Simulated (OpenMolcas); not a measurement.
# H2 (hydrogen): HF/ANO-L-MB

Aim: the vertical electron affinity of H2 (hydrogen) at HF/ANO-L-MB, from 2 runs. 

Program for the calculation: OpenMolcas 26.06.

**What is known from experiment.**

H₂ is two protons held by a single σ bond made of one electron pair, and its light nuclei make zero-point motion and isotopic mass matter in almost every measured energy. Coulomb explosion imaging of a supersonic jet gives an equilibrium distance of 1.34 a.u., from a Morse fit to the measured potential [9]. This is unusually short against the accepted value of about 1.4 a.u. and is a poor test of a calculated bond length.

The strength of the bond has been measured very precisely in D₂. Laser spectroscopy of a supersonic beam gives an adiabatic ionization energy of 124745.39374 ± 0.00003 cm⁻¹ between rovibrational ground levels, and a thermochemical cycle then gives D₀ = 36748.36228 ± 0.00003 cm⁻¹ for the centroid of the N = 0 level [5]. The static well depth of D₂ is greater than D₀ by the zero-point energy, roughly 0.19 eV. The static adiabatic ionization energy lies above the measured one by roughly 0.09 eV, because the ion is more weakly bound and has less zero-point energy.

Rotation of H₂ appears in the Raman spectrum of para-enriched gas at about 3 bar and room temperature, with lines at 355 (J = 0→2), 586 (1→3), 812 (2→4) and 1032 cm⁻¹ (3→5) [6]. High in the ground-state well, the v = 11 levels of H₂ with J = 1, 3, 4 and 5 lie at 32937.7554 ± 0.0016, 33186.4791 ± 0.0016, 33380.1025 ± 0.0033 and 33615.5371 ± 0.0018 cm⁻¹ above v = 0, J = 0; they were extracted from two-photon EF–X transitions using known EF level energies [7]. They test the anharmonic part of the potential, not a harmonic frequency.

Electronic excitation weakens the bond. In VUV absorption of D₂, the B state has its v = 0 and v = 1 levels (J = 0) at 90633.47 and 91575.79 cm⁻¹ above the ground level, each ± 0.03 cm⁻¹ [4], a much smaller vibrational spacing than in the ground state. The C ¹Πᵤ⁻ level with v = 0, J = 1 lies at 99424.672 ± 0.006 cm⁻¹, an earlier laser value quoted in [4]. The Q(1) line of the D–X (0,0) band of D₂ is at 113162.66 ± 0.06 cm⁻¹ [8].

Electron energy loss shows broader envelopes. Fits averaged over beam energies of 14–25 keV put the main excitation peak at 12.67 ± 0.02 eV in H₂ and 12.80 ± 0.04 eV in D₂, for gas at about 30 K [2]. A fit with three excitation peaks at 18.6 keV, on gas with 96 % D₂, gives 11.793 ± 0.020, 12.730 ± 0.005 and 14.875 ± 0.011 eV [3]. The two D₂ values near 12.8 eV are not the same quantity: the first is the only excitation peak in its fit, the second is one of three.

The closed shell interacts only weakly with rare gases. At room temperature, the second virial coefficient of the deuteron shielding of dilute D₂, after subtraction of an estimated bulk susceptibility term, is −0.55 ± 0.20 in He, 0.27 ± 0.09 in Ne and −3.78 ± 0.62 ppm mL/mol in Ar [1]. The Ne value is a small difference of two large terms and is opposite in sign to the calculated −0.38 ppm mL/mol, so its sign is not secure.

Sources

[1] "Weak intermolecular interactions in gas-phase NMR" (2011, arXiv:1107.5261)
[2] "Electron scattering on hydrogen and deuterium molecules at 14-25 keV by the "Troitsk nu-mass" experiment" (2016, arXiv:1603.04243)
[3] "Precision measurement of the electron energy-loss function in tritium and deuterium gas for the KATRIN experiment" (2021, arXiv:2105.06930)
[4] "VUV Fourier-transform absorption study of the Lyman and Werner bands in D2" (2012, arXiv:1204.3024)
[5] "Improved Ionization and Dissociation Energies of the Deuterium Molecule" (2022, arXiv:2202.00532)
[6] "Reconversion of Parahydrogen Gas in Surfactant-Coated Glass NMR Tubes" (2023, doi:10.3390/molecules28052329)
[7] "Precision measurements and test of molecular theory in highly excited vibrational states of H2 (v = 11)" (2016, doi:10.1007/s00340-016-6570-1)
[8] "VUV Spectroscopic Study of the D^1\Pi State of Molecular Deuterium" (2013, arXiv:1301.0415)
[9] "Determination of the He-He, Ne-Ne, Ar-Ar, and H$_{2}$ interaction potential by wave function imaging" (2018, arXiv:1802.02787)

The runs below aren't set against these values.

**1. The structure to begin with**

H2: 2 atoms, total charge 0, spin state singlet. As SMILES, `[H][H]`. The coordinates come from a PBE0-D4/def2-TZVP relaxation.

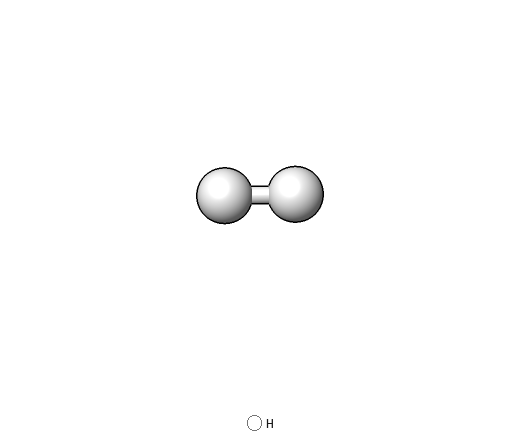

The structure, seen from a chosen angle (hydrogen white).

**2. The energy at HF/ANO-L-MB**

job.inp reads:

```
&GATEWAY
  Coord
  2
  bohr
  H      0.60338955    -0.18746083     0.31274967
  H     -0.60338955     0.18746083    -0.31274967
  Basis=ANO-L-MB
  Group=NoSym

&SEWARD

&SCF
  PrOrbitals=1 1
```

The run is started by

```sh
$ export MOLCAS_MEM=1860
$ pymolcas job.inp > job.log
```

The log of the run:

```text
--- Start Module: gateway ---
[...]
--- Stop Module: gateway /rc=_RC_ALL_IS_WELL_ ---
--- Start Module: seward ---
[...]
      Basis functions            2
--- Stop Module: seward /rc=_RC_ALL_IS_WELL_ ---
--- Start Module: scf ---
[...]
       Convergence after   2 Iterations
[...]
::    Total SCF energy                                 -1.1200038863
[...]
      Total spin, S                                     0.0000000000
[...]
      Total electronic charge=    2.000000
      Total            charge=    0.000000
[...]
      Dipole Moment (debye):
      Origin of the operator (angstrom)=    0.0000    0.0000   -0.0000
                   X=  6.1744E-17               Y=  1.4641E-18               Z= -5.2822E-17           Total=  8.1268E-17
      Quadrupole Moment (debye*angstrom):
[...]
--- Stop Module: scf /rc=_RC_ALL_IS_WELL_ ---
[...]
```

Wall time 1.3 s (1 thread of Arm Neoverse V2, shared host); peak memory 0.37 GiB.

**3. The doublet anion**

job.input reads:

```
* H2 Hartree-Fock
>>> EXPORT MOLCAS_PRINT=2

&GATEWAY
 Coord
 2
 bohr
 H      0.60338955    -0.18746083     0.31274967
 H     -0.60338955     0.18746083    -0.31274967
 Basis
 ANO-L-MB
 Group
 NoSym

&SEWARD

&SCF
 UHF
 Charge
 -1
 Spin
 2
 PrOrbitals
 1 1
```

The run is started by

```sh
$ export MOLCAS_MEM=1860
$ pymolcas job.input > job.log
```

The log of the run:

```text
--- Start Module: gateway ---
[...]
--- Stop Module: gateway /rc=_RC_ALL_IS_WELL_ ---
--- Start Module: seward ---
[...]
      Basis functions            2
--- Stop Module: seward /rc=_RC_ALL_IS_WELL_ ---
--- Start Module: scf ---
[...]
       Convergence after   6 Iterations
[...]
 ###    WARNING: Warning:                                                    ###
 ###     The program may have converged to a solution                        ###
 ###    with partial occupation numbers!                                     ###
[...]
::    Total SCF energy                                 -0.6012631535
[...]
      Total spin, S                                     0.5000000000
[...]
      Total electronic charge=    3.000000
      Total            charge=   -1.000000
[...]
      Dipole Moment (debye):
      Origin of the operator (angstrom)=    0.0000    0.0000   -0.0000
                   X= -8.8386E-17               Y= -2.9403E-17               Z=  4.2313E-17           Total=  1.0231E-16
      Center of Charge (angstrom)
[...]
--- Stop Module: scf /rc=_RC_ALL_IS_WELL_ ---
[...]
```

Wall time 1.5 s (1 thread of Arm Neoverse V2, shared host); peak memory 0.37 GiB.

**4. What came out**

At HF/ANO-L-MB:

| quantity | value |
| --- | --- |
| singlet H2: total energy | -1.12000 Eh |
| singlet H2: dipole moment | 0.00 D |
| singlet H2: HOMO energy | -16.64 eV |
| singlet H2: LUMO energy | 14.12 eV |
| singlet H2: HOMO–LUMO gap | 30.76 eV |
| doublet anion: total energy | -0.60126 Eh |
| doublet anion: HOMO energy (highest over α and β) | 14.12 eV |
| doublet anion: LUMO energy (lowest over α and β) | 31.64 eV |
| doublet anion: ⟨S²⟩ | 0.750 |
| vertical electron affinity (to the doublet anion) | -14.116 eV |

**Reading.** The anion lies 14.12 eV (1362 kJ/mol) above the neutral: the electron isn't bound at this level, and such a value depends on the basis. Without diffuse functions anions come out too high. Hartree–Fock misses the correlation that binds many anions. In a minimal basis such a difference can be off by several eV, whatever the method. The HOMO (doublet anion) lies at positive energy, 14.12 eV: the electron is unbound at this level or held by a compact basis; values depend on the basis.
